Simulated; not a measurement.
**CdSe (P6_3mc): Cd_Se, q = −1**

One charge state (−1) of a antisite in CdSe (P6_3mc), run in a cell of 72 host atoms with 1 Se taken out and 1 Cd put in.

Calculated with an electronic-structure code; plane-wave PAW DFT, r2SCAN; relaxation and single points of a defect supercell at fixed charge in a uniform background.

## Step 1: The structure

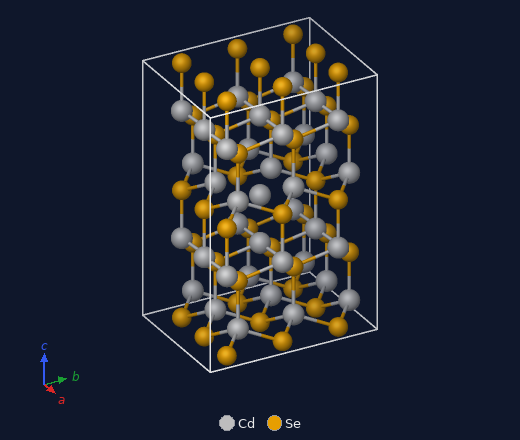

The starting structure, seen slightly off an axis (cadmium light grey, selenium orange). Some periodic images of atoms are drawn too.

The cell holds 72 atoms: 37 Cd and 35 Se. Cell: a = 13.023 Å, b = 13.023 Å, c = 14.159 Å, α = 90.0°, β = 90.0°, γ = 120.0°. It derives from CdSe (space group P6_3mc). Nearest the centre at fractional (0.556, 0.444, 0.438): Cd36 at 0.00 Å, Cd29 at 2.66 Å, Cd61 at 2.66 Å, Cd37 at 2.66 Å, Cd34 at 2.66 Å, Se31 at 4.34 Å, Se63 at 4.34 Å, Se27 at 4.34 Å. The cell carries charge −1.

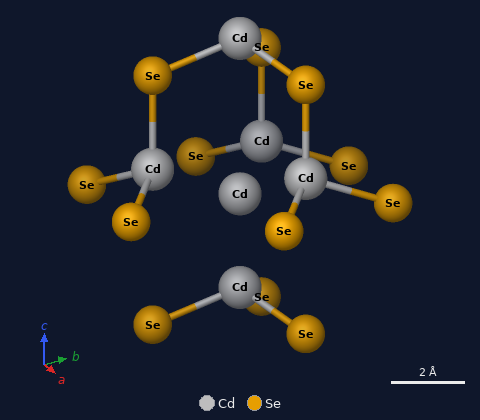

The atoms within 5 Å of the centre.

Structure file:

```xyz
72
Lattice="13.0227 0.0000 0.0000 -6.5113 11.2780 0.0000 0.0000 0.0000 14.1593" Properties=species:S:1:pos:R:3 pbc="T T T"
Cd    0.0000    2.5062    0.0004
Cd    2.1704    1.2531    3.5402
Se    0.0000    2.5062    2.6615
Se    2.1704    1.2531    6.2014
Cd    0.0000    2.5062    7.0801
Cd    2.1704    1.2531   10.6199
Se    0.0000    2.5062    9.7412
Se    2.1704    1.2531   13.2810
Cd   -2.1704    6.2655    0.0004
Cd    0.0000    5.0124    3.5402
Se   -2.1704    6.2655    2.6615
Se    0.0000    5.0124    6.2014
Cd   -2.1704    6.2655    7.0801
Cd    0.0000    5.0124   10.6199
Se   -2.1704    6.2655    9.7412
Se    0.0000    5.0124   13.2810
Cd   -4.3409   10.0249    0.0004
Cd   -2.1704    8.7718    3.5402
Se   -4.3409   10.0249    2.6615
Se   -2.1704    8.7718    6.2014
Cd   -4.3409   10.0249    7.0801
Cd   -2.1704    8.7718   10.6199
Se   -4.3409   10.0249    9.7412
Se   -2.1704    8.7718   13.2810
Cd    4.3409    2.5062    0.0004
Cd    6.5113    1.2531    3.5402
Se    4.3409    2.5062    2.6615
Se    6.5113    1.2531    6.2014
Cd    4.3409    2.5062    7.0801
Cd    6.5113    1.2531   10.6199
Se    4.3409    2.5062    9.7412
Se    6.5113    1.2531   13.2810
Cd    2.1704    6.2655    0.0004
Cd    4.3409    5.0124    3.5402
Se    2.1704    6.2655    2.6615
Cd    4.3409    5.0124    6.2014
Cd    2.1704    6.2655    7.0801
Cd    4.3409    5.0124   10.6199
Se    2.1704    6.2655    9.7412
Se    4.3409    5.0124   13.2810
Cd    0.0000   10.0249    0.0004
Cd    2.1704    8.7718    3.5402
Se    0.0000   10.0249    2.6615
Se    2.1704    8.7718    6.2014
Cd    0.0000   10.0249    7.0801
Cd    2.1704    8.7718   10.6199
Se    0.0000   10.0249    9.7412
Se    2.1704    8.7718   13.2810
Cd    8.6818    2.5062    0.0004
Cd   10.8522    1.2531    3.5402
Se    8.6818    2.5062    2.6615
Se   10.8522    1.2531    6.2014
Cd    8.6818    2.5062    7.0801
Cd   10.8522    1.2531   10.6199
Se    8.6818    2.5062    9.7412
Se   10.8522    1.2531   13.2810
Cd    6.5113    6.2655    0.0004
Cd    8.6818    5.0124    3.5402
Se    6.5113    6.2655    2.6615
Se    8.6818    5.0124    6.2014
Cd    6.5113    6.2655    7.0801
Cd    8.6818    5.0124   10.6199
Se    6.5113    6.2655    9.7412
Se    8.6818    5.0124   13.2810
Cd    4.3409   10.0249    0.0004
Cd    6.5113    8.7718    3.5402
Se    4.3409   10.0249    2.6615
Se    6.5113    8.7718    6.2014
Cd    4.3409   10.0249    7.0801
Cd    6.5113    8.7718   10.6199
Se    4.3409   10.0249    9.7412
Se    6.5113    8.7718   13.2810
```

The host's dielectric constants go in as inputs: (8.02, 8.02, 8.09) for the electrons alone, (11.43, 11.43, 12.09) with the ions, computed on the host (DFPT, PBEsol, on the r2SCAN cell), and a cell off the functional's own equilibrium shifts the ionic part.

The cell's shortest repeat is 13.0 Å.

The run is spin-polarised, with the moment locked to 1 μB.

## Step 2: Relaxing the atoms, r2SCAN

Random displacements of about 0.05 Å break the site symmetry at the start, so that the relaxation can reach a distorted minimum if there is one. Forces are taken at one point at (¼, ¼, ¼). The cell holds 1 electron more than the neutral one, with a uniform background that keeps it neutral on the whole. The electron count is odd, so at least one spin is unpaired; this run locks the moment at 1 μB.

File qm1_M1.relax/input.yaml:

```yaml
crystal:
  lattice:
    - [4.34089839, 0.0, 0.0]
    - [-2.17044919, 3.75932828, 0.0]
    - [0.0, 0.0, 7.07966347]
  atoms:
    - { symbol: Cd, position: [0.33333333, 0.66666667, 5.722e-05] }
    - { symbol: Cd, position: [0.66666667, 0.33333333, 0.50005722] }
    - { symbol: Se, position: [0.33333333, 0.66666667, 0.37594278] }
    - { symbol: Se, position: [0.66666667, 0.33333333, 0.87594278] }
  supercell: [3, 3, 2]
  defects: [{ substitution: { at: 35, symbol: Cd } }]
total_charge: -1
basis:
  ecutwfc: 500
  xc_grid: 2
hamiltonian:
  xc: r2scan
  pseudopotentials: { kind: paw, paw: { folder: soft_1 } }
kpoints:
  mp_grid: { grid: [1, 1, 1], shift: [0.25, 0.25, 0.25] }
magnetization:
  spin_polarized: true
  initial_magnetization: 1
  spin_locking: { lock_magnetization: hard }
scf:
  occupations: { method: fixed }
  max_iter: 100
output:
  forces: true
  charged_corrections:
    epsilon: [8.02, 8.02, 8.09]
    static_epsilon: [11.43, 11.43, 12.09]
relax:
  f_tol: 0.02
  max_steps: 80
  random_displacement: { amplitude: 0.05, seed: 305 }
checkpoint:
  write: "../qm1_M1.relax.run"
  compress: false
  write_wavefunctions: true
  write_every: 100000
```

Run with:

```console
$ dft run input.yaml --threads 32 --pin off --max-ram 56524MiB --backend cuda --events-out ev --progress --plain --runs-dir out --max-vram 78GiB
```

The log of the run:

```text
[... repeated set-up lines and file paths are left out, and long positions are rounded to six places ...]
Warning: This run holds its total moment fixed (magnetization.spin_locking.lock_magnetization: hard) and mixes its density by anderson or broyden (scf.mixing.algorithm, typed or taken by auto). Slabs  [...]
Engine: dft, aarch64-unknown-linux-gnu
[...]
Pseudopotential: Cd, paw, valence charge 20, recommended cutoff 500 eV (meta_gga), soft_1/Cd.paw
Pseudopotential: Se, paw, valence charge 16, recommended cutoff 500 eV (meta_gga), soft_1/Se.paw
Functional definition: r2SCAN
[...]
Crystal: 72 atoms, lattice volume = 2079.577 Å³
Basis set: ecut = 500 eV, 52785 PW (Γ), exchange–correlation on 192×192×216 points (8 copies of the dense FFT grid, shifted against one another)
Bands: 782, of which v1, the nominal top of the filled ones, is band 651 counted from 1 (650 counted from 0)
[...]
relax step   1: F+E_penalty+E_count = -497702.54473926 eV  Δ(F+E_penalty+E_count) = +0.000e0 eV  max|allowed force component| = 5.913e-1 eV/Å  Δτ_max = 0.0000 Å  (21 SCF iters, dr2 threshold 1.00e-5 e [...]
[... the SCF cycles and remarks between the steps are left out from here to the last step ...]
relax step   7: F+E_penalty+E_count = -497703.53064058 eV  Δ(F+E_penalty+E_count) = -3.019e-2 eV  max|allowed force component| = 1.880e-1 eV/Å  Δτ_max = 0.1926 Å  (9 SCF iters, dr2 threshold 8.09e-6 e [...]
relax step  10: F+E_penalty+E_count = -497703.59103643 eV  Δ(F+E_penalty+E_count) = -1.779e-2 eV  max|allowed force component| = 5.642e-2 eV/Å  Δτ_max = 0.0973 Å  (13 SCF iters, accepted)
[...]
SCF 12 converged in 9 iterations: F = -497703.597576 eV  dr2 = 3.76e-7
[...]
relax step  13: F+E_penalty+E_count = -497703.59870340 eV  Δ(F+E_penalty+E_count) = -1.127e-3 eV  max|allowed force component| = 7.714e-3 eV/Å  Δτ_max = 0.0306 Å  (9 SCF iters, accepted)
[...]
```

It took 44 s on 1 × NVIDIA GB200 with 32 threads of Arm Neoverse V2, shared host; peak memory 6.6 GiB; 1.9 min of CPU time.

Relaxation path:

```
step  energy less that of the first step (eV)  largest force component (eV/Å)
   1                                   0.0000                          0.5913
   2                                  -0.4253                          0.5161
   3                                  -0.7042                          0.2597
   4                                  -0.8168                          0.2788
   5                                  -0.8936                          0.2022
   6                                  -0.9557                          0.1349
   7                                  -0.9859                          0.1880
   8                                  -1.0285                          0.1288
   9                                  -1.0187                          0.2139
  10                                  -1.0463                          0.0564
  11                                  -1.0506                          0.0533
  12                                  -1.0528                          0.0316
  13                                  -1.0540                          0.0077
```

Relaxation step 9 was tried and not accepted.

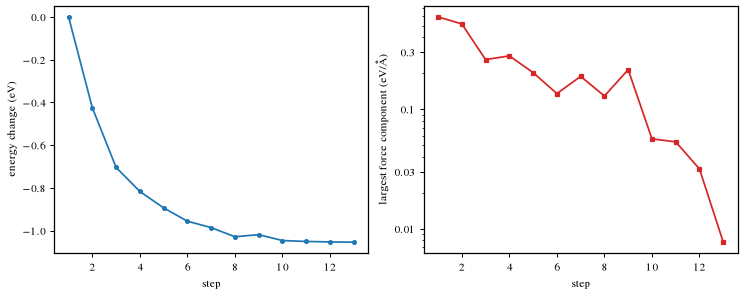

Energy and largest force along the relaxation.

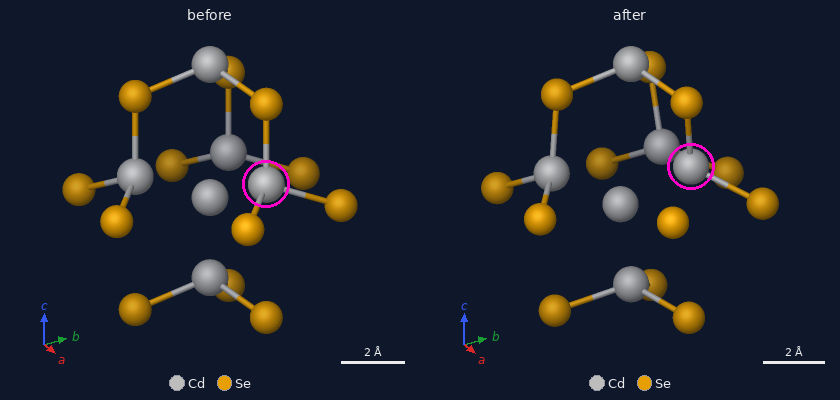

Before and after: the atoms that start within 5 Å of the centre. Cd61, which moves most, is ringed if it is among them. Bonds to atoms that aren't drawn are left out.

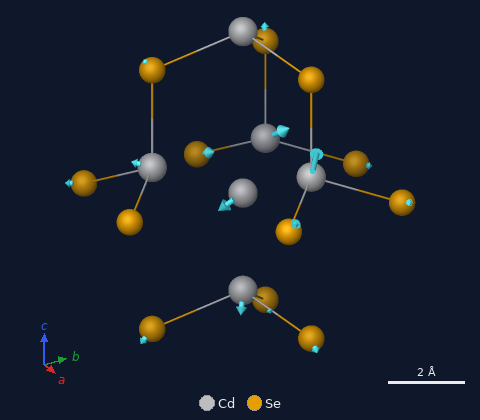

Displacements in the relaxation from the typed sites near the centre, exaggerated, the mean shift taken out; the longest in the cell stands for 1.17 Å.

The atoms that moved most (Å, from the sites as typed, ahead of the random displacement, the mean shift of all atoms taken out):

```
atom      dx      dy      dz  length
Cd61  -1.052   0.438   0.267   1.170
Cd37   0.416   0.276   0.249   0.558
Cd36  -0.177  -0.341  -0.299   0.487
Se12   0.290   0.163   0.092   0.345
Cd34   0.124  -0.065  -0.294   0.325
Se60  -0.204   0.193   0.091   0.295
Cd69  -0.016   0.225  -0.082   0.240
Cd29  -0.101  -0.208   0.054   0.238
```

The largest force component ends at 0.0077 eV/Å, within the tolerance of 0.02 eV/Å. The energy fell by 1.05 eV, counted from the randomly displaced start.

Neighbours of Cd36 at the end:

```csv
atom,distance (Å)
Cd29,2.675
Cd34,2.687
Cd61,2.810
Cd37,2.832
Se12,3.926
Se27,4.101
Se4,4.170
Se35,4.179
Se28,4.183
```

## Step 3: Single point on the relaxed structure

The relaxed structure is kept and the sampling changed to a 2×2×2 shifted mesh. This run also reports how far each state near the gap is spread, and the spin density at the nuclei.

The sampling is now a 2×2×2 shifted mesh.

File qm1_M1.point/input.yaml:

```yaml
crystal:
  checkpoint: "../qm1_M1.relax.run"
  host: checkpoint
total_charge: -1
basis:
  ecutwfc: 500
  xc_grid: 2
hamiltonian:
  xc: r2scan
  pseudopotentials: { kind: paw, paw: { folder: soft_1 } }
kpoints:
  mp_grid: { grid: [2, 2, 2], shift: [0.5, 0.5, 0.5] }
magnetization:
  spin_polarized: true
  initial_magnetization: 1
  spin_locking: { lock_magnetization: hard }
scf:
  occupations: { method: fermi_dirac, width: 0.01 }
  max_iter: 100
output:
  forces: true
  eigenvalues: true
  charged_corrections:
    epsilon: [8.02, 8.02, 8.09]
    static_epsilon: [11.43, 11.43, 12.09]
    defect_position: [0.555556, 0.444444, 0.437971]
  eigenstates: { localisation: true }
  populations: true
  efg: {}
checkpoint:
  read: "../qm1_M1.relax.run"
  write: "../qm1_M1.point.run"
  compress: false
  write_wavefunctions: false
  write_every: 100000
```

The log of the run:

```text
[...]
crystal.checkpoint: the structure is that of <dir>, a `relax` run, at its step 13: its result, under r2scan at a charge of -1 e; 72 atoms read, 0 with a starting moment; crystal.structure_sha256 for t [...]
Cd: output.efg is read without spin–orbit coupling, which moves field gradients at and beside such atoms by some per cent and up to a factor of two; PAW files take it under magnetization.noncollinear  [...]
[...]
Crystal: 72 atoms, lattice volume = 2079.577 Å³
Basis set: ecut = 500 eV, 52785 PW (Γ), exchange–correlation on 192×192×216 points (8 copies of the dense FFT grid, shifted against one another)
[...]
k-points: 4 of 8 (time reversal used)
[...]
SCF iter   1: F=—  HF=-497702.613471 eV  |F-HF|=—  |Δ(HF+E_count)|=         —  Δρ=4.40e-4 (↑4.40e-4 ↓4.20e-4)  dr2=2.93e-2  dr2_τ=7.64e-5  dr2_m=4.55e-4  M=1.000 μB ∫|m|=1.124 μB  β_m=1.20  ethr=2.38e [...]
[...]
SCF 1 converged in 11 iterations: F = -497702.641141 eV  dr2 = 3.35e-8
[...]
SCF converged after 11 iterations
[...]
--- Löwdin populations: 72 sites ---
[...]
spilling = 0.005481 (of n_electrons = 1301.000000)
[...]
```

The job ended after 24 s (1 × NVIDIA GB200 with 32 threads; peak memory 8.6 GiB; 6.5 min of CPU time).

Under r2SCAN at a 2×2×2 shifted mesh the largest force component on this structure is 0.08 eV/Å.

States next to the filling edge at the first k-point, on the run's own zero (eigenstates.tsv). The participation number counts the atoms that a state is spread over, of 72; bands count from 0.

```
spin  band  energy (eV)  occupation  participation  largest share on  share
down   644        6.233        1.00           46.5              Se28   0.04
down   645        6.269        1.00           42.2              Se60   0.04
down   646        6.295        1.00           36.6              Se60   0.09
down   647        6.386        1.00           47.8              Se60   0.04
down   648        6.439        1.00           47.0              Se60   0.04
down   649        7.674        1.00           11.4              Cd36   0.20
down   650        8.676        0.00           10.7              Cd36   0.20
down   651        8.971        0.00           30.3              Cd36   0.11
down   652        9.202        0.00           46.3              Cd36   0.07
down   653        9.690        0.00           64.3              Cd62   0.03
down   654        9.723        0.00           56.6              Cd36   0.05
  up   645        6.261        1.00           41.8              Se60   0.05
  up   646        6.285        1.00           36.3              Se60   0.09
  up   647        6.377        1.00           47.3              Se60   0.04
  up   648        6.429        1.00           46.8              Se60   0.04
  up   649        7.552        1.00           11.9              Cd36   0.18
  up   650        8.164        1.00            8.8              Cd36   0.23
  up   651        8.925        0.00           24.2              Cd36   0.12
  up   652        9.178        0.00           51.3              Cd36   0.06
  up   653        9.661        0.00           65.0              Cd38   0.03
  up   654        9.707        0.00           57.0              Cd36   0.05
  up   655        9.854        0.00           59.9              Cd49   0.03
```

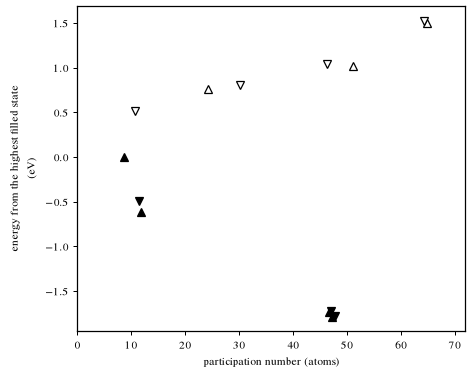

States next to the filling edge at the first k-point: energy against spread. Filled marks are occupied, open marks empty; triangles up and down are the spins.

Under r2SCAN at the first k-point of a 2×2×2 shifted mesh, the highest filled state is spin up, spread over 9 of 72 atoms, and the lowest empty one, 0.51 eV above it, is spin down, spread over 11 of 72 atoms.

The largest moments in the atoms' spheres: Cd29 0.07, Cd36 0.06, Cd34 0.06, Se31 0.03, Se4 0.03, Se59 0.03 μB.

Isotropic hyperfine couplings from the contact spin densities (Fermi contact term with core polarisation, no dipolar part), the largest:

```csv
atom,isotope,distance from the centre (Å),contact spin density (e/Å³),A (MHz)
Cd29,111Cd,2.87,12.8,-1803.1
Cd34,111Cd,2.96,10.4,-1470.7
Cd36,111Cd,0.49,-1.82,256.5
Se31,77Se,4.43,1.53,194.1
Se35,77Se,4.39,1.30,164.5
Se59,77Se,4.50,1.06,134.1
Se4,77Se,4.55,0.874,110.9
Cd33,111Cd,6.77,0.723,-102.1
Se28,77Se,4.37,0.680,86.4
Cd57,111Cd,6.79,0.544,-76.7
```

From the caveats of place-levels on the r2SCAN run of this state at a 2×2×2 shifted mesh, each cut to its opening words:

- charge −1 (1 μB): a band-filling correction moves a carrier to the host's band edge, which changes its energy by -0.533 eV
- charge −1 (1 μB): flagged: stability check not made

## Step 4: What came out

| Item | Value |
| --- | --- |
| charge | −1 |
| total moment | 1.00 μB, locked in the input |
| energy gained in the first finished relaxation of this state as set up | 1.05 eV, from the randomly displaced start |
| largest displacement from the ideal sites | 1.17 Å |
| neighbours of Cd36 | Cd 2.67, Cd 2.69, Cd 2.81, Cd 2.83, Se 3.93, Se 4.10 Å |
| move of Cd36 off its site | 0.49 Å |
| highest filled state at the first k-point | spin up, spread over 9 of 72 atoms |
| lowest empty state at the first k-point | 0.51 eV above it, spin down, spread over 11 of 72 atoms |

What this shows: At charge −1 the cell relaxes by 1.05 eV from its start (a figure that depends in part on that start) in its first finished relaxation; after the last one (r2SCAN) atoms stand up to 1.17 Å from the ideal sites; at the first k-point the highest filled state is spread over 9 of 72 atoms and the lowest empty one lies 0.51 eV above it. place-levels (r2SCAN) holds charge −1 at 1 μB, and puts (0/−1) at 1.37 eV (with band filling) and (−1/−2) at 1.57 eV (with band filling) above the valence top, with a gap of 1.10 eV. The energy fell by 1.054 eV from the randomly displaced start; against the sites as typed, Cd61 ends farthest off, by 1.17 Å, once the mean shift is taken out. Against a neutral run at the same places, place-levels reads the difference in charge as narrow (1.62 Å where it is widest against the cell, wide from 1.95 Å); the carrier so read can be that of either run. Under r2SCAN at a 2×2×2 shifted mesh, the place-levels run that reads this state adds a band-filling term of -0.53 eV, which it does where it finds carriers beyond a band edge of the host. Limits: r2SCAN makes the gap too small and tends to spread out bound carriers; spin–orbit coupling, which can matter with heavy atoms, is left out.

[Logs are printed without paths, hosts, clocks, repeated set-up lines and the standing remarks that a program may print on its own settings, such as how far it seeks lower states.]

[Hosts, paths, dates, database ids (printed as entryN), source tags and the programs' standing remarks are cut or masked in the printed files.]

[A defect's name tells the site on which it was built; relaxed atoms can leave that site.]

[For some hosts the program warned that the k-mesh of the response run may be too coarse for force constants and the static dielectric constant; such warnings are not shown here.]
